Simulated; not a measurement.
**SrZn: single-point calculation**

- system: SrZn (Pnma, 8 atoms in the cell)
- method: DFT r2SCAN, scalar-relativistic, plane waves, PAW, no spin polarisation

The structure derives from a Materials Project entry. Figures and captions count atoms from 1; the log counts them from 0 in places.

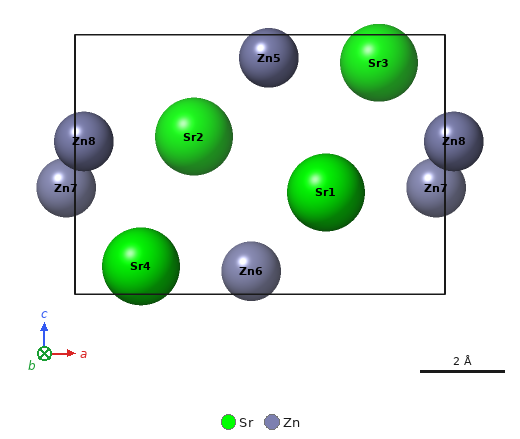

**Figure 1.** The input geometry (spheres-only view of the cell of the calculation, along the b axis; atoms are numbered from 1 in the order of the input). An atom can appear more than once, as a periodic image.

## Input
```yaml
crystal:
  lattice:
    - [8.88339007, 0.0, 0.0]
    - [0.0, 4.54911253, 0.0]
    - [0.0, 0.0, 6.23291024]
  atoms:
    - { symbol: Sr, position: [0.67837528, 0.25, 0.39229659] }
    - { symbol: Sr, position: [0.32162472, 0.75, 0.60770341] }
    - { symbol: Sr, position: [0.82162472, 0.75, 0.89229659] }
    - { symbol: Sr, position: [0.17837528, 0.25, 0.10770341] }
    - { symbol: Zn, position: [0.52381907, 0.25, 0.91107457] }
    - { symbol: Zn, position: [0.47618093, 0.75, 0.08892543] }
    - { symbol: Zn, position: [0.97618093, 0.75, 0.41107457] }
    - { symbol: Zn, position: [0.02381907, 0.25, 0.58892543] }
basis:
  ecutwfc: 500
  fft_grid_basis: typed
kpoints:
  mp_grid: { grid: [4, 8, 6] }
hamiltonian:
  xc: r2scan
  pseudopotentials: { kind: paw }
scf:
  occupations: { method: gaussian, width: 0.05 }
  n_extra_bands: 8
output:
  forces: true
  stress: false
  eigenvalues: true
  bader: false
  write_density: false
  volumetric_format: npy
  band_densities:
    - { e_range: [-0.25, 0.25] }
    - { e_range: [-1.2, 0.0] }
    - { e_range: [0.0, 1.2] }
    - { e_range: [-6.6, -4.39] }
    - { e_range: [-4.39, -2.19] }
    - { e_range: [-7.72, -6.89] }
    - { e_range: [-18.97, -18.66] }
  dos:
    e_range: [-30, 8]
    de: 0.02
    method: { smearing: { sigma: 0.03, scheme: gaussian } }
    projected: { site_lists: { Sr: [Sr], Zn: [Zn] } }
checkpoint:
  read: start.run
  write: ck
  compress: false
  write_wavefunctions: false
  write_every: 100000
```

Command:
```bash
dft run input.yaml --threads 2 --pin off --max-ram 4096MiB --backend cpu --events-out ev --progress --plain --runs-dir out
```

## Output
```
scf.n_extra_bands = 8 over 44 filled bands (N_el = 88.0): the run solves 52 bands
Engine: dft, aarch64-unknown-linux-gnu
Pseudopotentials: kind: paw
Pseudopotential: Sr, paw, valence charge 10, recommended cutoff 500 eV (meta_gga), Sr.paw
Pseudopotential: Zn, paw, valence charge 12, recommended cutoff 500 eV (meta_gga), Zn.paw
Functional definition: r2SCAN
  parameter k0 = 0.174
  parameter k1 = 0.065
  parameter a1 = 4.9479
  exchange = r2scan_x(k0 = k0, k1 = k1, a1 = a1)
  correlation = r2scan_c
Crystal: 8 atoms, lattice volume = 251.882 Å³
Basis set: ecut = 500 eV, 6411 PW (Γ), exchange–correlation on 288×144×192 points (64 copies of the dense FFT grid, shifted against one another)
Bands: 52, of which v1, the nominal top of the filled ones, is band 44 counted from 1 (43 counted from 0)
Symmetry: 8 space group operations
Space group: Pnma (ITA 62), of the structure as read, at distance tolerance 6.3e-5 Å
k-points: 60 of 192
Non-local potential: Sr, projectors of the file, l = 0: 3, l = 1: 2, l = 2: 2
Non-local potential: Zn, projectors of the file, l = 0: 2, l = 1: 2, l = 2: 3, l = 3: 1
PAW form: soft (Blöchl's): semilocal exchange-correlation on the pseudo side does not see the compensation charge
PAW frozen core: Sr, regenerated for the run's functional (the file was generated under x = pbe(κ = 0.804, μ = 0.2195149727645171), c = pbe(β = 0.06672455060314922))
PAW frozen core: Zn, regenerated for the run's functional (the file was generated under x = pbe(κ = 0.804, μ = 0.2195149727645171), c = pbe(β = 0.06672455060314922))
PAW one-centre angular grid: Sr, 302 points (default); XC on 160 Gauss nodes
PAW one-centre angular grid: Zn, 590 points (default); XC on 261 of its mesh's 2673 points in the sphere
Initial density: read from a saved state, or passed on in memory by an earlier SCF of this step, an earlier step, the calling program or the single point that the run made first
Stability of the state it starts from, as read at its close in the unpolarized treatment: not read negative (Ritz values of 1 − χ₀K, real part plus size of imaginary part, from 0.90 to 1.2, by its mixing steps under the symmetry group of the SCF that read it)
Initial wavefunctions: pseudopotential atomic-orbital guess
Functional: x = r2scan, c = r2scan; τ floored in thin density (d = 2e-4 eV/Å³)
iter 1 solved again at ethr=5.26e-7 eV; its pass at ethr=3.10e-3 eV (dr2=4.62e-4 eV) is discarded
SCF iter   1: F=—  HF=-27524.794539 eV  |F-HF|=—  |Δ(HF+E_count)|=         —  Δρ=3.26e-6  dr2=3.31e-8  dr2_τ=1.33e-9  ethr=5.26e-7  ⟨swp⟩=3.7  Hψ=27138  notcnv=0
eigensolver tolerance schedule: the retry pair's looser diagonalisation over-reported the residual by 13971.68 of it (diagonalisation noise at an unbounded share of the residual, at the tolerance the schedule requests for it); recorded, not acted on — ethr = c·dr2/N_el stays at c = 1.0e-1
preconditioner: auto → Kerker (q_TF=auto, 2.290 Å⁻¹)  [metal: Δε(μ)=0.026 eV  Ē_g=11.020 eV  σ=0.050 eV  W_gap=0.28  n_scr=52 (ndim 8)  ℏωp=20.9 eV  f_vac=0.000  D(μ)=5.91/eV (n_scr^D=38)]
SCF iter   2: F=—  HF=-27524.794616 eV  |F-HF|=—  |Δ(HF+E_count)|=   7.72e-5  Δρ=2.44e-6  dr2=2.15e-8  dr2_τ=2.62e-9  ethr=3.76e-11  ⟨swp⟩=10.8  Hψ=18395  notcnv=0
SCF iter   3: F=-27524.794616 eV  HF=-27524.794616 eV  |F-HF|=9.01e-9  |Δ(HF+E_count)|=   7.03e-9  Δρ=1.75e-6  dr2=1.35e-8  dr2_τ=8.40e-11  ethr=2.44e-11  ⟨swp⟩=2.1  Hψ=10587  notcnv=0
SCF 1 converged in 3 iterations: F = -27524.794616 eV  dr2 = 1.35e-8
  greatest PAW one-centre occupation: 0.989 electrons in one spin orbital (limit 2), on the Sr atom at site 3 (counted from 0), in its partial waves of l = 0
NSCF: frozen V_eff on 60 k-points
SCF converged after 3 iterations
Free energy (F): -27524.794616 eV
Harris-Foulkes:  -27524.794616 eV  (|F-HF|=9.01e-9)
Internal energy: -27524.787230 eV  (E = F + TS)
E sigma→0 (E₀):  -27524.790923 eV
Entropy (-TS):   -0.007386 eV (-0.923 meV/atom)
Fermi energy:    7.002789 eV
--- Per-component energies (eV) ---
  E_band       = -467.728592
  E_kinetic    = 1495.600264
  E_local      = -11089.581078  (includes V_loc(G=0)·N_el)
  E_nonlocal   = 3255.311283
  E_hartree    = 4256.324635
  E_xc         = -1146.012473
  E_vxc        = -921.255793  (∫ρ·V_xc dr)
  E_paw        = -18241.157675  (= ΣΔE_a)
  E_vpaw       = -1771.527311  (= ΣTr[D̂ρ^β])
  E_aug_tail   = -0.000198  (compensation charges beyond the density's cutoff)
  E_vtau       = 51.077526  (kinetic-family band-sum trace: ∫τ·v_τ [+ j·A + Jᵃ·Aᵃ] dr)
  E_ewald      = -6053.957367
  E_core_change = -1.314621  (= ΣΔE_core)
  E_smearing   = -0.007386  (= −TS)
  E_closure    = 0.000000  (closes the sum)
  Σ components = -27524.794616   (vs F -27524.794616, Δ=0.00e0)
--- Forces (eV/Å), atoms counted from 1 ---
  atom   1  Sr     0.00716919     0.00000000     0.00652619
  atom   2  Sr    -0.00716919    -0.00000000    -0.00652619
  atom   3  Sr    -0.00716919     0.00000000     0.00652619
  atom   4  Sr     0.00716919    -0.00000000    -0.00652619
  atom   5  Zn    -0.01712276    -0.00000000     0.01913273
  atom   6  Zn     0.01712276     0.00000000    -0.01913273
  atom   7  Zn     0.01712276    -0.00000000     0.01913273
  atom   8  Zn    -0.01712276     0.00000000    -0.01913273
  max |Σ_I F_I| component: 6.94e-18 eV/Å
--- Band table (eV; the first three rows and the last of 60) ---
  k-point 0: bands = ["-30.4130", "-30.4039", "-30.3926", "-30.3858", "-11.9393", "-11.9150", "-11.8358", "-11.8284", "-11.8241", "-11.7911", "-11.7610", "-11.7421", "-11.7240", "-11.7133", "-11.7106", "-11.6915", "-0.6796", "-0.6466", "-0.5206", "-0.5046", "-0.4825", "-0.4797", "-0.4268", "-0.4163", "-0.3203", "-0.3129", "-0.2801", "-0.2510", "-0.2056", "-0.1922", "-0.1286", "-0.1268", "-0.1237", "-0.1004", "-0.0304", "-0.0258", "0.4194", "1.3421", "4.2267", "4.6628", "5.4883", "6.2914", "6.5102", "7.0591", "7.1885", "7.5291", "7.8717", "7.9443", "9.1160", "9.4808", "9.6023", "9.6261"]
  k-point 1: bands = ["-30.4117", "-30.4027", "-30.3939", "-30.3870", "-11.9372", "-11.9056", "-11.8478", "-11.8227", "-11.8113", "-11.7857", "-11.7677", "-11.7479", "-11.7228", "-11.7187", "-11.7160", "-11.6958", "-0.6737", "-0.6472", "-0.5198", "-0.5059", "-0.4819", "-0.4795", "-0.4255", "-0.4160", "-0.3211", "-0.3146", "-0.2792", "-0.2540", "-0.2067", "-0.1946", "-0.1283", "-0.1249", "-0.1240", "-0.1019", "-0.0300", "-0.0260", "0.5103", "1.3316", "4.3755", "4.4966", "4.9951", "6.1825", "7.1558", "7.1783", "7.2305", "7.6803", "7.7716", "7.8832", "8.9419", "9.6238", "9.6372", "9.6980"]
  k-point 2: bands = ["-30.4079", "-30.3994", "-30.3977", "-30.3903", "-11.9273", "-11.8777", "-11.8756", "-11.8071", "-11.7951", "-11.7814", "-11.7710", "-11.7639", "-11.7308", "-11.7277", "-11.7200", "-11.7078", "-0.6625", "-0.6493", "-0.5173", "-0.5093", "-0.4805", "-0.4792", "-0.4220", "-0.4160", "-0.3223", "-0.3185", "-0.2762", "-0.2618", "-0.2078", "-0.2003", "-0.1274", "-0.1248", "-0.1197", "-0.1063", "-0.0289", "-0.0266", "0.7543", "1.2582", "4.1967", "4.4069", "4.8076", "5.9174", "7.2010", "7.5223", "7.5435", "7.8291", "7.9902", "8.1467", "8.5230", "9.4062", "9.6645", "9.7506"]
  k-point 59: bands = ["-30.3965", "-30.3965", "-30.3965", "-30.3965", "-11.9229", "-11.9229", "-11.9229", "-11.9229", "-11.7809", "-11.7809", "-11.7809", "-11.7809", "-11.7172", "-11.7172", "-11.7172", "-11.7172", "-0.6829", "-0.6829", "-0.6829", "-0.6829", "-0.4479", "-0.4479", "-0.4479", "-0.4479", "-0.2874", "-0.2874", "-0.2874", "-0.2874", "-0.1341", "-0.1341", "-0.1341", "-0.1341", "0.0684", "0.0684", "0.0684", "0.0684", "2.7091", "2.7091", "2.7091", "2.7091", "5.8766", "5.8766", "5.8766", "5.8766", "7.5293", "7.5293", "7.5293", "7.5293", "8.4129", "8.4129", "8.4129", "8.4129"]
--- Band densities, each state counted as filled ---
  window                                       electrons  max residual (eV)  cut levels
  e_range: [-0.25, 0.25]                        3.145833             2.8e-4           0
  e_range: [-1.2, 0]                            5.458333             2.8e-6           0
  e_range: [0, 1.2]                             8.885417             2.4e-6           0
  e_range: [-6.6, -4.39]                        3.937500             2.3e-6           0
  e_range: [-4.39, -2.19]                       4.083333             2.3e-6           0
  e_range: [-7.72, -6.89]                      40.000000             2.1e-6           0
  e_range: [-18.97, -18.66]                    24.000000             1.0e-6           0
```

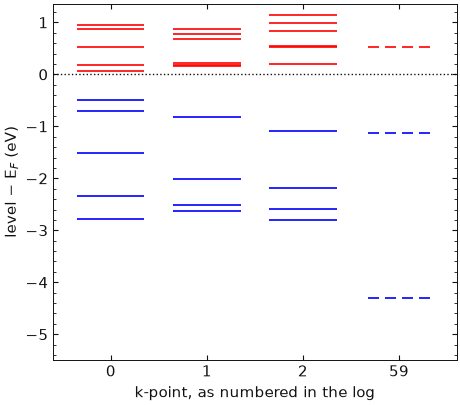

**Figure 2.** Kohn–Sham levels near the Fermi level (dotted) at the few k-points that the log prints; levels within 0.02 eV of each other stand side by side. The system is metallic on the full mesh.

## Key numbers

| quantity | value |
| --- | --- |
| outcome | converged |
| space group (tolerance 0.01 Å) | Pnma (62) |
| electrons treated | 88 |
| free energy | −27524.7946 eV |
| Fermi energy | 7.003 eV |
| gap on the k-point mesh | none (metallic) |
| largest force (length of the vector) | 0.026 eV/Å |
| hardware | 2 threads of Arm Neoverse N1, 98 GiB of memory available, shared host |
| wall time | 3.1 min (CPU time 6.1 min) |
| peak memory | 1.5 GiB |
